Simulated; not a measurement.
**GeCO+ (doublet): correlated methods under varied settings**

What do other methods and options give for GeCO+ (doublet) at this geometry, and how long do they take?

Computed with an electronic-structure code, Gaussian basis. Level: the settings change from run to run.

13 further runs of the same task are left out: 5 that didn't finish, 8 set aside as unsound or not needed. Runs told in other sessions of the task aren't counted.

## (1) The geometry

The geometry is a PBE0/def2-TZVP stationary point (not a proven minimum) of the parent state, kept for this charge and spin. No spin-orbit coupling is included. The filled d shell of Ge may be among the frozen orbitals whatever the setting's name suggests.

3 atoms, charge 1, spin multiplicity 2.

Atoms are counted from 1 here; the program's logs count them from 0.

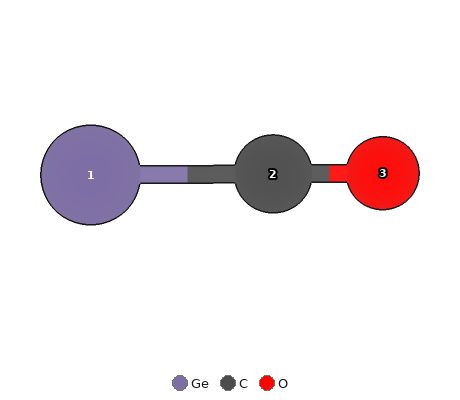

The structure; germanium purple, carbon dark grey, oxygen red; atoms are numbered from 1 in the order of the file.

## (2) NEVPT2(3,3)/6-31G

Contents of in.yaml:

```yaml
crystal:
  periodic: [false, false, false]
  atoms:
    - {symbol: Ge, position_ang: [0.000000, 0.000000, 1.665367]}
    - {symbol: C, position_ang: [0.000000, 0.000000, -0.256233]}
    - {symbol: O, position_ang: [0.000000, 0.000000, -1.409133]}
basis:
  gaussian: {orbitals: 6-31G, point_charges: [{charge: -1.00, position_ang: [3.493, -0.952, -0.533]}]}
total_charge: 1
magnetization: {spin_polarized: false, initial_magnetization: 1}
correlation: {method: sc_nevpt2, electrons: valence, active_space: {window: {electrons: 3, orbitals: 3}}}
```

On the command line:

```
dft run in.yaml --threads 1 --pin off --events-out ev --progress --plain --max-ram 2393MiB
```

Output:

```text
Functional definition: HF
  name "HF"
  cite "Fock, Z. Phys. 61, 126 (1930) doi:10.1007/BF01340294"
  parent pbe
  exchange = exact_x
  correlation = 0
452 factors; integrals over basis functions are off by at most 4.4e-4 eV
mean field evaluation 1: about -59517.7224 eV, gradient 5.3e1 eV
mean field evaluation 2: about -59517.7465 eV, gradient 5.3e1 eV
mean field evaluation 4: about -59525.1580 eV, gradient 5.8e0 eV
mean field evaluation 8: about -59525.3600 eV, gradient 1.7e-1 eV
mean field evaluation 16: about -59525.2652 eV, gradient 1.6e0 eV
mean field evaluation 32: about -59521.1087 eV, gradient 5.6e0 eV
mean field -59525.36368462 eV, -2187.5167676692 hartree, gradient 2.9e-6 eV, S^2 0.750000; 5 other end points of the search recorded, 0 dependent functions left out
reference -59525.36368462 eV, -2187.5167676692 hartree; 23, 22 occupied and 24, 25 virtual orbitals, 452 factors
state -59526.39292498 eV, -2187.5545915548 hartree
state -59526.39292498 eV, -2187.5545915548 hartree; corrected -59536.49882246 eV, -2187.9259764371 hartree
state -59525.74303073 eV, -2187.5307083817 hartree
state -59525.74303073 eV, -2187.5307083817 hartree; corrected -59536.80104950 eV, -2187.9370830761 hartree
state -59525.74303073 eV, -2187.5307083817 hartree; corrected -59536.80104950 eV, -2187.9370830761 hartree
the orbitals are reached from a further start. From the first start the search ends at -59526.39291296 eV, -2187.5545911131 hartree
WARN: the results are in doubt because another end's mean lies 0.650 eV lower, and its corrected mean 0.302 eV higher
Total energy: -59536.80104950 eV, -2187.9370830761 hartree
In doubt: another end's mean lies 0.650 eV lower, and its corrected mean 0.302 eV higher
```

Run time: 3.1 s. Hardware: 1 thread of Arm Neoverse V1, shared host.

From the report: 9 determinants; active occupations 1.95, 1.00, 0.05. The program marks this result as in doubt; its last lines say why.

## (3) CISDTQ/STO-3G

Contents of in.yaml:

```yaml
crystal:
  periodic: [false, false, false]
  atoms:
    - {symbol: Ge, position_ang: [0.000000, 0.000000, 1.665367]}
    - {symbol: C, position_ang: [0.000000, 0.000000, -0.256233]}
    - {symbol: O, position_ang: [0.000000, 0.000000, -1.409133]}
basis:
  gaussian: {orbitals: STO-3G}
total_charge: 1
magnetization: {spin_polarized: false, initial_magnetization: 1}
correlation: {active_space: {ras: {orbitals: [6, 1, 5], electrons: 13, max_holes: 4, max_particles: 4}, fixed_orbitals: true}}
```

Same command.

Output:

```text
Functional definition: HF
  name "HF"
  cite "Fock, Z. Phys. 61, 126 (1930) doi:10.1007/BF01340294"
  parent pbe
  exchange = exact_x
  correlation = 0
313 factors; integrals over basis functions are off by at most 3.7e-5 eV
mean field evaluation 1: about -58845.0885 eV, gradient 3.6e1 eV
mean field evaluation 2: about -58845.1302 eV, gradient 3.6e1 eV
mean field evaluation 4: about -58850.9131 eV, gradient 4.0e0 eV
mean field evaluation 8: about -58851.1039 eV, gradient 5.0e-2 eV
mean field evaluation 16: about -58850.3325 eV, gradient 1.2e1 eV
mean field evaluation 32: about -58835.8737 eV, gradient 1.7e1 eV
mean field -58851.09870458 eV, -2162.7379866859 hartree, gradient 7.3e-7 eV, S^2 0.750000; 3 other end points of the search recorded, 0 dependent functions left out
reference -58851.09870458 eV, -2162.7379866859 hartree; 23, 22 occupied and 5, 6 virtual orbitals, 313 factors
state -58854.79104987 eV, -2162.8736778724 hartree
Total energy: -58854.79104987 eV, -2162.8736778724 hartree
```

Wall time 2.7 s (1 thread of Arm Neoverse V1, shared host).

From the report: 29,176 determinants.

## (4) CISDT/STO-3G

in.yaml, as its differences from that of step 3:

```diff
@@ -10,2 +10,3 @@
 magnetization: {spin_polarized: false, initial_magnetization: 1}
-correlation: {active_space: {ras: {orbitals: [6, 1, 5], electrons: 13, max_holes: 4, max_particles: 4}, fixed_orbitals: true}}
+correlation: {active_space: {ras: {orbitals: [6, 1, 5], electrons: 13, max_holes: 3, max_particles: 3}, fixed_orbitals: true}}
+accuracy: high
```

Same command.

Output:

```text
Functional definition: HF
  name "HF"
  cite "Fock, Z. Phys. 61, 126 (1930) doi:10.1007/BF01340294"
  parent pbe
  exchange = exact_x
  correlation = 0
400 factors; integrals over basis functions are off by at most 5.6e-9 eV
mean field evaluation 1: about -58845.0716 eV, gradient 3.6e1 eV
mean field evaluation 2: about -58845.1331 eV, gradient 3.6e1 eV
mean field evaluation 4: about -58850.9134 eV, gradient 4.0e0 eV
mean field evaluation 8: about -58851.1045 eV, gradient 5.0e-2 eV
mean field evaluation 16: about -58850.9044 eV, gradient 3.7e0 eV
mean field evaluation 32: about -58845.0718 eV, gradient 3.6e1 eV
mean field -58851.09888701 eV, -2162.7379933899 hartree, gradient 1.2e-8 eV, S^2 0.750000; 2 other end points of the search recorded, 0 dependent functions left out
reference -58851.09888701 eV, -2162.7379933899 hartree; 23, 22 occupied and 5, 6 virtual orbitals, 400 factors
state -58854.58222537 eV, -2162.8660037138 hartree
Total energy: -58854.58222537 eV, -2162.8660037138 hartree
```

Wall time 1.5 s (1 thread of Arm Neoverse V1, shared host).

From the report: 6,032 determinants.

## (5) CCSD on UHF/cc-pVDZ

Contents of in.yaml:

```yaml
crystal:
  periodic: [false, false, false]
  atoms:
    - {symbol: Ge, position_ang: [0.000000, 0.000000, 1.665367]}
    - {symbol: C, position_ang: [0.000000, 0.000000, -0.256233]}
    - {symbol: O, position_ang: [0.000000, 0.000000, -1.409133]}
basis:
  gaussian: {orbitals: cc-pVDZ}
total_charge: 1
magnetization: {spin_polarized: true, initial_magnetization: 1}
correlation: {method: ccsd, electrons: outside_noble_gas}
accuracy: high
```

Launched as before.

Output:

```text
Functional definition: HF
  name "HF"
  cite "Fock, Z. Phys. 61, 126 (1930) doi:10.1007/BF01340294"
  parent pbe
  exchange = exact_x
  correlation = 0
1049 factors; integrals over basis functions are off by at most 4.4e-9 eV
mean field evaluation 1: about -59523.8098 eV, gradient 3.9e1 eV
mean field evaluation 2: about -59523.8177 eV, gradient 3.9e1 eV
mean field evaluation 4: about -59531.4817 eV, gradient 4.9e0 eV
mean field evaluation 8: about -59531.8783 eV, gradient 2.4e-1 eV
mean field evaluation 16: about -59531.8833 eV, gradient 1.8e-8 eV
mean field evaluation 32: about -59531.8833 eV, gradient 1.2e-5 eV
mean field evaluation 64: about -59531.8825 eV, gradient 5.6e-1 eV
mean field evaluation 96: about -59525.1858 eV, gradient 8.7e-2 eV
mean field evaluation 128: about -59526.8142 eV, gradient 5.9e-1 eV
mean field evaluation 160: about -59526.8561 eV, gradient 1.3e-3 eV
mean field evaluation 192: about -59531.6030 eV, gradient 2.5e0 eV
mean field evaluation 224: about -59525.2132 eV, gradient 6.2e-1 eV
mean field evaluation 256: about -59523.0063 eV, gradient 1.5e1 eV
mean field evaluation 288: about -59526.6906 eV, gradient 1.6e1 eV
mean field evaluation 320: about -59522.3708 eV, gradient 6.9e0 eV
mean field evaluation 352: about -59524.9461 eV, gradient 2.6e-1 eV
mean field evaluation 384: about -59520.9991 eV, gradient 7.7e0 eV
mean field -59531.88327387 eV, -2187.7563581549 hartree, gradient 1.8e-8 eV, S^2 0.779500; 7 other end points of the search recorded, 0 dependent functions left out
16 core orbitals not correlated: weight in the atoms' cores, before any rotation towards them, 0.999 or more for the frozen orbitals, at most 0.001 for the correlated occupied ones
reference -59531.88327387 eV, -2187.7563581549 hartree; 7, 6 occupied and 32, 33 virtual orbitals, 1049 factors
second order -9.48340295 eV of doubles, -0.00000000 eV of singles
cycle   1  -9.31708070 eV  change    1.7e-1 eV  update   1.2e-1
cycle   2  -9.76584195 eV  change   -4.5e-1 eV  update   4.5e-2
cycle   3  -9.91475147 eV  change   -1.5e-1 eV  update   2.4e-2
cycle   4  -9.91304907 eV  change    1.7e-3 eV  update   7.0e-3
cycle   5  -9.91722173 eV  change   -4.2e-3 eV  update   3.4e-3
cycle   6  -9.91788557 eV  change   -6.6e-4 eV  update   1.4e-3
cycle   7  -9.91766658 eV  change    2.2e-4 eV  update   6.5e-4
cycle   8  -9.91783030 eV  change   -1.6e-4 eV  update   2.1e-4
cycle   9  -9.91785480 eV  change   -2.4e-5 eV  update   6.8e-5
cycle  10  -9.91782546 eV  change    2.9e-5 eV  update   3.1e-5
cycle  11  -9.91783845 eV  change   -1.3e-5 eV  update   1.4e-5
cycle  12  -9.91784084 eV  change   -2.4e-6 eV  update   5.2e-6
cycle  13  -9.91784523 eV  change   -4.4e-6 eV  update   2.4e-6
cycle  14  -9.91784815 eV  change   -2.9e-6 eV  update   1.0e-6
cycle  15  -9.91784721 eV  change    9.4e-7 eV  update   4.8e-7
cycle  16  -9.91784751 eV  change   -3.0e-7 eV  update   2.1e-7
cycle  17  -9.91784736 eV  change    1.5e-7 eV  update   8.7e-8
cycle  18  -9.91784735 eV  change    1.1e-8 eV  update   4.3e-8
cycle  19  -9.91784696 eV  change    3.9e-7 eV  update   1.1e-7
cycle  20  -9.91784694 eV  change    2.1e-8 eV  update   4.3e-8
cycle  21  -9.91784691 eV  change    3.6e-8 eV  update   1.4e-8
cycle  22  -9.91784691 eV  change   2.2e-10 eV  update   5.4e-9
cycle  23  -9.91784690 eV  change    2.5e-9 eV  update   2.2e-9
cycle  24  -9.91784690 eV  change    1.5e-9 eV  update  8.8e-10
cycle  25  -9.91784690 eV  change   3.5e-10 eV  update  3.4e-10
Total energy: -59541.80112077 eV, -2188.1208323060 hartree
```

It took 9 s on 1 thread of Arm Neoverse V1, shared host.

From the report: ⟨S²⟩ of the determinant 0.780 (pure doublet: 0.75); correlation -9.9178 eV; T1 0.024; largest double amplitude 0.08.

## (6) CASSCF(5,3)/cc-pVDZ

in.yaml, as its differences from that of step 5:

```diff
@@ -9,4 +9,4 @@
 total_charge: 1
-magnetization: {spin_polarized: true, initial_magnetization: 1}
-correlation: {method: ccsd, electrons: outside_noble_gas}
-accuracy: high
+magnetization: {spin_polarized: false, initial_magnetization: 1}
+correlation: {active_space: {window: {electrons: 5, orbitals: 3}, states: [{multiplicity: 2, weights: [1, 0.5]}], root: 0}}
+output: {forces: true}
```

The command is unchanged.

Output:

```text
Functional definition: HF
  name "HF"
  cite "Fock, Z. Phys. 61, 126 (1930) doi:10.1007/BF01340294"
  parent pbe
  exchange = exact_x
  correlation = 0
1001 factors; integrals over basis functions are off by at most 1.7e-7 eV
mean field evaluation 1: about -59523.8247 eV, gradient 5.4e1 eV
mean field evaluation 2: about -59523.8292 eV, gradient 5.4e1 eV
mean field evaluation 4: about -59531.5637 eV, gradient 6.6e0 eV
mean field evaluation 8: about -59531.7751 eV, gradient 3.9e-1 eV
mean field evaluation 16: about -59531.7777 eV, gradient 1.4e-1 eV
mean field evaluation 32: about -59522.2355 eV, gradient 6.7e1 eV
mean field -59531.77784879 eV, -2187.7524838547 hartree, gradient 1.7e-6 eV, S^2 0.750000; 3 other end points of the search recorded, 0 dependent functions left out
reference -59531.77784879 eV, -2187.7524838547 hartree; 23, 22 occupied and 32, 33 virtual orbitals, 1001 factors
state -59531.75462883 eV, -2187.7516305370 hartree
state -59526.95849317 eV, -2187.5753758024 hartree
the calculation of the forces begins
Total energy: -59531.75462883 eV, -2187.7516305370 hartree
Atom 0 at     0.000000     0.000000     1.665367 Å, force     0.000000    -0.000000     3.255602 eV/Å
Atom 1 at     0.000000     0.000000    -0.256233 Å, force    -0.000000     0.000000   -10.181853 eV/Å
Atom 2 at     0.000000     0.000000    -1.409133 Å, force     0.000000    -0.000000     6.926250 eV/Å
Dipole moment:    -0.000000     0.000000     0.128752 e Å
```

It took 5.5 s on 1 thread of Arm Neoverse V1, shared host.

From the report: 3 determinants; active occupations (of the averaged states) 2.00, 1.67, 1.33.

(Part 1 of 2 ends here.)
